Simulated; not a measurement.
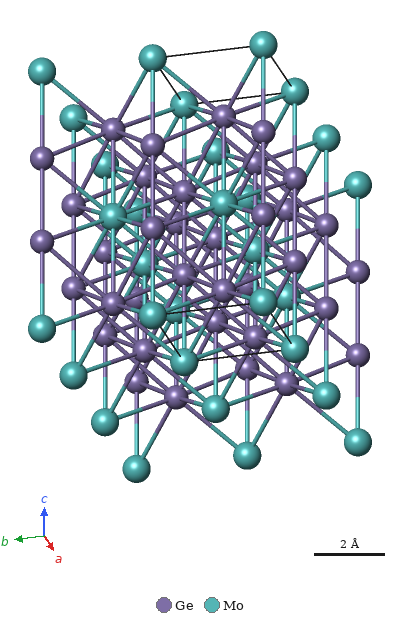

Figure 1. The structure (ball-and-stick view of the cell 2 times as large as that of the calculation, set on its symmetry axes, repeated 3 × 2 × 1, seen at an oblique angle). Near neighbours in the crystal (not all of them lie inside the picture): Ge has 5 Ge at 2.65 to 2.76 Å and 5 Mo at 2.70 to 2.77 Å; Mo has 10 Ge at 2.70 to 2.77 Å.

Single-point calculation of Ge$_{2}$Mo

The run: single-point calculation of Ge$_{2}$Mo (I4/mmm, 3 atoms in the cell). Method and program: DFT PBE, spin-orbit coupling, plane waves, PAW; levels and slopes on a dense k mesh at the converged density.

The structure derives from a Materials Project entry. Figures and captions count atoms from 1; the log counts them from 0 in places.

## Input
```yaml
crystal:
  lattice:
    - [-1.66009646, 1.66009646, 4.09318966]
    - [1.66009646, -1.66009646, 4.09318966]
    - [1.66009646, 1.66009646, -4.09318966]
  atoms:
    - { symbol: Ge, position: [0.66167429, 0.66167429, 0.0] }
    - { symbol: Ge, position: [0.33832571, 0.33832571, 0.0] }
    - { symbol: Mo, position: [0.0, 0.0, 0.0] }
basis:
  ecutwfc: 420
kpoints:
  mp_grid: { grid: [16, 16, 16] }
hamiltonian:
  xc: pbe
scf:
  occupations: { method: gaussian, width: 0.05 }
output:
  forces: true
  eigenvalues: true
  eigenstates:
    nscf_kmesh: { grid: [20, 20, 20] }
    top_band: c12
    de_dk: true
    localisation: true
  stress: true
checkpoint:
  write: ck
  compress: false
  write_wavefunctions: false
  write_every: 100000
magnetization:
  noncollinear: true
  spin_orbit: true
```

Launch command:
```bash
dft run input.yaml --threads 1 --pin off --max-ram 3072MiB --backend cpu --events-out ev --progress --plain --runs-dir out
```

## What the program printed
```
basis.fft_grid_basis auto: the FFT boxes are laid along the combinations [[1, 0, 1], [0, 1, 1], [0, 0, 1]] of the cell's own vectors, 3.320, 3.320 and 4.719 Å long. The dense box has 24×24×32 points. Along the cell's own vectors, as sized, it would have 32×32×32, 1.78 times as many. Of the 16 symmetry operations that the crystal satisfies within crystal.symmetry.tolerance (time reversal apart; of a slab, those that keep its plane) the dense box along the cell's own vectors carries 16, and the one as laid loses 12 of those. basis.fft_grid_basis: typed keeps the cell's own vectors: state it where this run's energies or levels are differenced outside the engine with another run's, or held beside a run that keeps those vectors.
Engine: dft, x86_64-unknown-linux-gnu
Pseudopotentials: kind: paw_fr
Pseudopotential: Ge, paw_fr, valence charge 14, recommended cutoff 420 eV (normal), Ge.paw#standard-fr
Pseudopotential: Mo, paw_fr, valence charge 14, recommended cutoff 420 eV (normal), Mo.paw#standard-fr
Functional definition: PBE
  parameter kappa = 0.804
  parameter beta = 0.06672455060314922
  exchange = pbe_x(kappa = kappa, mu = beta*pi^2/3)
  correlation = pbe_c(beta = beta)
non-collinear run that drives no moment, with spin-orbit: no starting moment large enough to seed its density (crystal.atoms[].spin), no starting occupations that ask for one, no magnetisation constraint and no magnetic field, so the semilocal B_xc is pinned to zero
Crystal: 3 atoms, lattice volume = 45.122 Å³
Basis set: ecut = 420 eV, 897 PW (Γ), FFT grids on a1+a3, a2+a3, a3, exchange–correlation on 48×48×64 points (8 copies of the dense FFT grid, shifted against one another)
Bands: 52, of which v1, the nominal top of the filled ones, is band 42 counted from 1 (41 counted from 0)
Symmetry: 16 space group operations + 16 with time reversal
Magnetic group: BNS 139.532 (UNI 1192), of the structure as read, at distance tolerance 3.6e-5 Å
k-points: 349 of 4096
Projection manifold: j_resolved (fully-relativistic pseudo-atomic orbitals)
Non-local potential: Ge, projectors of the file, l = 0: 2, l = 1: 4, l = 2: 6, l = 3: 2
Non-local potential: Mo, projectors of the file, l = 0: 3, l = 1: 4, l = 2: 4, l = 3: 2
PAW form: soft (Blöchl's): semilocal exchange-correlation on the pseudo side does not see the compensation charge
PAW one-centre angular grid: Ge, 590 points (default); XC on 64 Gauss nodes
PAW one-centre angular grid: Mo, 590 points (default); XC on 64 Gauss nodes
Initial density: superposition of atomic densities (chi_scale 0.1, normalization cell, long waves kept (reshape's long-wave potential 0.00 eV rms))
Initial wavefunctions: pseudopotential atomic-orbital guess
Functional: x = pbe(κ = 0.804, μ = 0.2195149727645171), c = pbe(β = 0.06672455060314922)
SCF iter   1: F=—  HF=-13548.825514 eV  |F-HF|=—  |Δ(HF+E_count)|=         —  Δρ=8.52e-2  dr2=5.16e0  dr2_m=0.00e0 (ungated)  ethr=3.10e-3  |M|=0.00e0 ∫|m|=0.00e0 μB  |m|>n=0.0e0 m-floor=0.0e0 τ_xc=0.0e0  β_m=0.30  ⟨swp⟩=6.1  Hψ=37984  notcnv=0  defer=46
preconditioner: auto → Kerker (q_TF=auto, 2.696 Å⁻¹)  [metal: Δε(μ)=0.010 eV  Ē_g=21.709 eV  σ=0.050 eV  W_gap=0.11  n_scr=14 (ndim 8)  ℏωp=34.1 eV  f_vac=0.000  D(μ)=1.36/eV (n_scr^D=10)]
spin=Noncollinear: Kerker preconditioning applied to the charge; magnetization (m_x, m_y, m_z) channels mix plain (no charge-response kernel on spin).
SCF iter   2: F=—  HF=-13548.058627 eV  |F-HF|=—  |Δ(HF+E_count)|=   7.67e-1  Δρ=5.04e-2  dr2=1.50e0  dr2_m=0.00e0 (ungated)  ethr=3.10e-3  |M|=0.00e0 ∫|m|=0.00e0 μB  |m|>n=0.0e0 m-floor=0.0e0 τ_xc=0.0e0  β_m=0.48  ⟨swp⟩=2.0  Hψ=12449  notcnv=0  defer=1374
SCF iter   3: F=—  HF=-13547.766117 eV  |F-HF|=—  |Δ(HF+E_count)|=   2.93e-1  Δρ=1.53e-2  dr2=6.64e-2  dr2_m=0.00e0 (ungated)  ethr=3.10e-3  |M|=0.00e0 ∫|m|=0.00e0 μB  |m|>n=0.0e0 m-floor=0.0e0 τ_xc=0.0e0  β_m=0.74  ⟨swp⟩=2.1  Hψ=11242  notcnv=0  defer=1374
SCF iter   4: F=—  HF=-13547.766294 eV  |F-HF|=—  |Δ(HF+E_count)|=   1.77e-4  Δρ=4.53e-3  dr2=8.82e-3  dr2_m=0.00e0 (ungated)  ethr=1.58e-4  |M|=0.00e0 ∫|m|=0.00e0 μB  |m|>n=0.0e0 m-floor=0.0e0 τ_xc=0.0e0  β_m=0.66  ⟨swp⟩=3.0  Hψ=16986  notcnv=0  defer=1460
SCF iter   5: F=—  HF=-13547.762474 eV  |F-HF|=—  |Δ(HF+E_count)|=   3.82e-3  Δρ=1.66e-3  dr2=1.36e-3  dr2_m=0.00e0 (ungated)  ethr=2.10e-5  |M|=0.00e0 ∫|m|=0.00e0 μB  |m|>n=0.0e0 m-floor=0.0e0 τ_xc=0.0e0  β_m=0.83  ⟨swp⟩=2.0  Hψ=14237  notcnv=0  defer=1464
SCF iter   6: F=—  HF=-13547.762204 eV  |F-HF|=—  |Δ(HF+E_count)|=   2.71e-4  Δρ=4.80e-4  dr2=2.06e-4  dr2_m=0.00e0 (ungated)  ethr=3.24e-6  |M|=0.00e0 ∫|m|=0.00e0 μB  |m|>n=0.0e0 m-floor=0.0e0 τ_xc=0.0e0  β_m=0.88  ⟨swp⟩=2.0  Hψ=15323  notcnv=0  defer=1464
SCF iter   7: F=—  HF=-13547.762168 eV  |F-HF|=—  |Δ(HF+E_count)|=   3.58e-5  Δρ=9.29e-5  dr2=6.94e-6  dr2_m=0.00e0 (ungated)  ethr=4.90e-7  |M|=0.00e0 ∫|m|=0.00e0 μB  |m|>n=0.0e0 m-floor=0.0e0 τ_xc=0.0e0  β_m=0.94  ⟨swp⟩=2.0  Hψ=9819  notcnv=0  defer=1464
SCF iter   8: F=—  HF=-13547.762167 eV  |F-HF|=—  |Δ(HF+E_count)|=   1.12e-6  Δρ=2.30e-5  dr2=4.60e-7  dr2_m=0.00e0 (ungated)  ethr=1.65e-8  |M|=0.00e0 ∫|m|=0.00e0 μB  |m|>n=0.0e0 m-floor=0.0e0 τ_xc=0.0e0  β_m=0.97  ⟨swp⟩=2.0  Hψ=10507  notcnv=0  defer=1464
SCF iter   9: F=—  HF=-13547.762167 eV  |F-HF|=—  |Δ(HF+E_count)|=   1.79e-7  Δρ=4.03e-6  dr2=9.73e-9  dr2_m=0.00e0 (ungated)  ethr=1.09e-9  |M|=0.00e0 ∫|m|=0.00e0 μB  |m|>n=0.0e0 m-floor=0.0e0 τ_xc=0.0e0  β_m=0.98  ⟨swp⟩=2.0  Hψ=10490  notcnv=0  defer=1464
SCF iter  10: F=—  HF=-13547.762167 eV  |F-HF|=—  |Δ(HF+E_count)|=   1.73e-9  Δρ=7.07e-7  dr2=2.25e-10  dr2_m=0.00e0 (ungated)  ethr=2.32e-11  |M|=0.00e0 ∫|m|=0.00e0 μB  |m|>n=0.0e0 m-floor=0.0e0 τ_xc=0.0e0  β_m=0.99  ⟨swp⟩=2.0  Hψ=14275  notcnv=0  defer=1464
SCF iter  11: F=-13547.762167 eV  HF=-13547.762167 eV  |F-HF|=1.82e-12  |Δ(HF+E_count)|=  1.82e-11  Δρ=1.34e-7  dr2=7.21e-12  dr2_m=0.00e0 (ungated)  ethr=1.00e-12  |M|=0.00e0 ∫|m|=0.00e0 μB  |m|>n=0.0e0 m-floor=0.0e0 τ_xc=0.0e0  ⟨swp⟩=8.7  Hψ=48438  notcnv=0
SCF 1 converged in 11 iterations: F = -13547.762167 eV  dr2 = 7.21e-12
  greatest PAW one-centre occupation: 0.998 electrons in one spin orbital (limit 2), on the Mo atom at site 2 (counted from 0), in its partial waves of l = 0
```

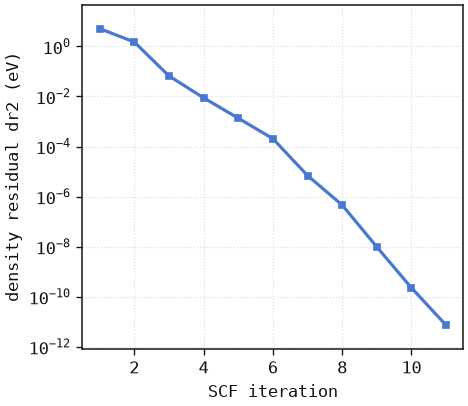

Figure 2. Convergence of the self-consistent field: density residual dr2 against the SCF iteration. The residual falls at every step.

```
NSCF: frozen V_eff on 641 k-points
SCF converged after 11 iterations
Magnetization: |M| = 0.0000 μB,  M = (+0.0000, +0.0000, +0.0000) μB
Absolute magnetization: 0.0000 μB (∫|m|)
  site 0: m = (+0.0000, +0.0000, +0.0000) μB, |m| = 0.0000 μB  (R = 1.09 Å)
  site 1: m = (+0.0000, +0.0000, +0.0000) μB, |m| = 0.0000 μB  (R = 1.09 Å)
  site 2: m = (+0.0000, +0.0000, +0.0000) μB, |m| = 0.0000 μB  (R = 1.11 Å)
Free energy (F): -13547.762167 eV
Harris-Foulkes:  -13547.762167 eV  (|F-HF|=1.82e-12)
Internal energy: -13547.761280 eV  (E = F + TS)
E sigma→0 (E₀):  -13547.761723 eV
Entropy (-TS):   -0.000887 eV (-0.296 meV/atom)
Fermi energy:    17.051935 eV
--- Per-component energies (eV) ---
  E_band       = -173.813831
  E_kinetic    = 668.883367
  E_local      = -4655.466540  (includes V_loc(G=0)·N_el)
  E_nonlocal   = 981.399384
  E_hartree    = 1982.316670
  E_xc         = -337.289201
  E_vxc        = -361.993998  (∫ρ·V_xc dr)
  E_paw        = -7243.580974  (= ΣΔE_a)
  E_vpaw       = -771.270031  (= ΣTr[D̂ρ^β])
  E_aug_tail   = 0.000678  (compensation charges beyond the density's cutoff)
  E_ewald      = -4944.024664
  E_smearing   = -0.000887  (= −TS)
  E_closure    = 0.000000  (closes the sum)
  Σ components = -13547.762167   (vs F -13547.762167, Δ=0.00e0)
--- Forces (eV/Å), atoms counted from 1 ---
  atom   1  Ge     0.00000000    -0.00000000     0.09743079
  atom   2  Ge     0.00000000    -0.00000000    -0.09743079
  atom   3  Mo    -0.00000000     0.00000000    -0.00000000
  max |Σ_I F_I| component: 7.63e-17 eV/Å
--- Stress (GPa, compression-positive) ---
        3.156994      -0.000000       0.000000
       -0.000000       3.156994       0.000000
        0.000000       0.000000       5.275952
  P = ⅓ Tr σ = 3.8633 GPa (38.633 kbar)
--- Band table (eV; the first three rows and the last of 349) ---
  k-point 0: bands = ["-43.7699", "-43.7699", "-19.5788", "-19.5788", "-17.1053", "-17.1053", "-17.0771", "-17.0771", "-7.9526", "-7.9526", "-7.9463", "-7.9463", "-7.9233", "-7.9233", "-7.9027", "-7.9027", "-7.3806", "-7.3806", "-7.3771", "-7.3771", "-7.3576", "-7.3576", "-7.3407", "-7.3407", "-7.3243", "-7.3243", "-7.2984", "-7.2984", "3.5267", "3.5267", "11.1338", "11.1338", "12.4182", "12.4182", "14.4363", "14.4363", "14.6647", "14.6647", "14.7947", "14.7947", "17.4382", "17.4382", "19.7988", "19.7988", "20.5628", "20.5628", "20.6578", "20.6578", "20.8079", "20.8079", "21.8431", "21.8431"]
  k-point 1: bands = ["-43.7691", "-43.7691", "-19.5817", "-19.5817", "-17.1065", "-17.1065", "-17.0836", "-17.0836", "-7.9525", "-7.9525", "-7.9453", "-7.9453", "-7.9233", "-7.9233", "-7.9036", "-7.9036", "-7.3813", "-7.3813", "-7.3788", "-7.3788", "-7.3534", "-7.3534", "-7.3424", "-7.3424", "-7.3215", "-7.3215", "-7.3000", "-7.3000", "3.6398", "3.6398", "11.2344", "11.2344", "12.1893", "12.1893", "14.4502", "14.4502", "14.5041", "14.5041", "15.0710", "15.0710", "17.0494", "17.0494", "19.2960", "19.2960", "20.2351", "20.2351", "20.6920", "20.6920", "21.0101", "21.0101", "21.3834", "21.3834"]
  k-point 2: bands = ["-43.7667", "-43.7667", "-19.5900", "-19.5900", "-17.1099", "-17.1099", "-17.1019", "-17.1019", "-7.9523", "-7.9523", "-7.9426", "-7.9426", "-7.9242", "-7.9242", "-7.9050", "-7.9050", "-7.3860", "-7.3860", "-7.3768", "-7.3768", "-7.3473", "-7.3473", "-7.3447", "-7.3447", "-7.3153", "-7.3153", "-7.3033", "-7.3033", "3.9731", "3.9731", "11.5042", "11.5042", "11.7568", "11.7568", "13.9230", "13.9230", "14.5363", "14.5363", "15.7202", "15.7202", "16.1025", "16.1025", "18.5479", "18.5479", "20.0612", "20.0612", "20.7289", "20.7289", "21.0149", "21.0149", "21.0975", "21.0975"]
  k-point 348: bands = ["-43.7696", "-43.7696", "-19.5817", "-19.5817", "-17.1137", "-17.1137", "-17.0770", "-17.0770", "-7.9502", "-7.9502", "-7.9486", "-7.9486", "-7.9362", "-7.9362", "-7.9241", "-7.9241", "-7.4038", "-7.4038", "-7.3771", "-7.3771", "-7.3546", "-7.3546", "-7.3423", "-7.3423", "-7.3076", "-7.3076", "-7.2772", "-7.2772", "5.2736", "5.2736", "6.6666", "6.6666", "14.2168", "14.2168", "15.5257", "15.5257", "16.4890", "16.4890", "16.5378", "16.5378", "16.5794", "16.5794", "16.7834", "16.7834", "17.4741", "17.4741", "20.0674", "20.0674", "21.4019", "21.4019", "24.3275", "24.3275"]
--- Fermi surface from the table of eigenstates, both spin states counted (twice the sheets' area in a run without spin) ---
  How far the three rows differ hints at the mesh's error and does not bound it.
  reading                E - E_F (eV)   area (Å⁻²)  resistivity times mean free path along x, y, z (Ω·m²), under one mean free path over the surface
  by tetrahedra                0.0094        6.747  5.8146e-15  5.8146e-15  3.1437e-15
  by the states' slopes       -0.0095        8.492  4.7827e-15  4.7827e-15  2.4087e-15
  on every second point        0.0133        5.159  7.1062e-15  7.1062e-15  4.4484e-15
```

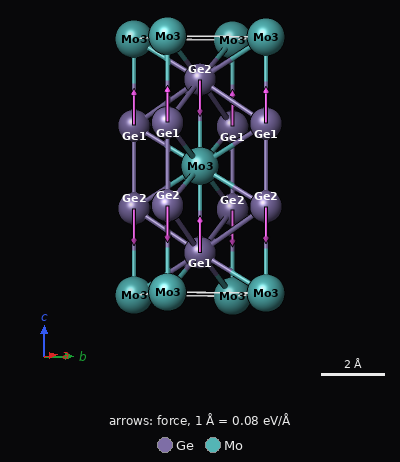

Figure 3. Forces on the atoms as pink arrows (ball-and-stick view of the cell 2 times as large as that of the calculation, set on its symmetry axes, seen at an oblique angle; atoms are numbered from 1 in the order of the input). The largest act on Ge1, Ge2 (0.10 eV/Å). The geometry is not a stationary point of this energy.

## Summary

```tsv
quantity	value
outcome	converged
space group (tolerance 0.01 Å)	I4/mmm (139)
electrons treated	42
free energy	−13547.7622 eV
Fermi energy	17.052 eV
net moment of the cell	0.00 μB
integrated absolute moment	0.00 μB
pressure	3.86 GPa
largest force (length of the vector)	0.097 eV/Å
hardware	1 thread of AMD EPYC (Zen 3), 192 GiB of memory available, shared host
wall time	9.6 min
peak memory	1.5 GiB
```
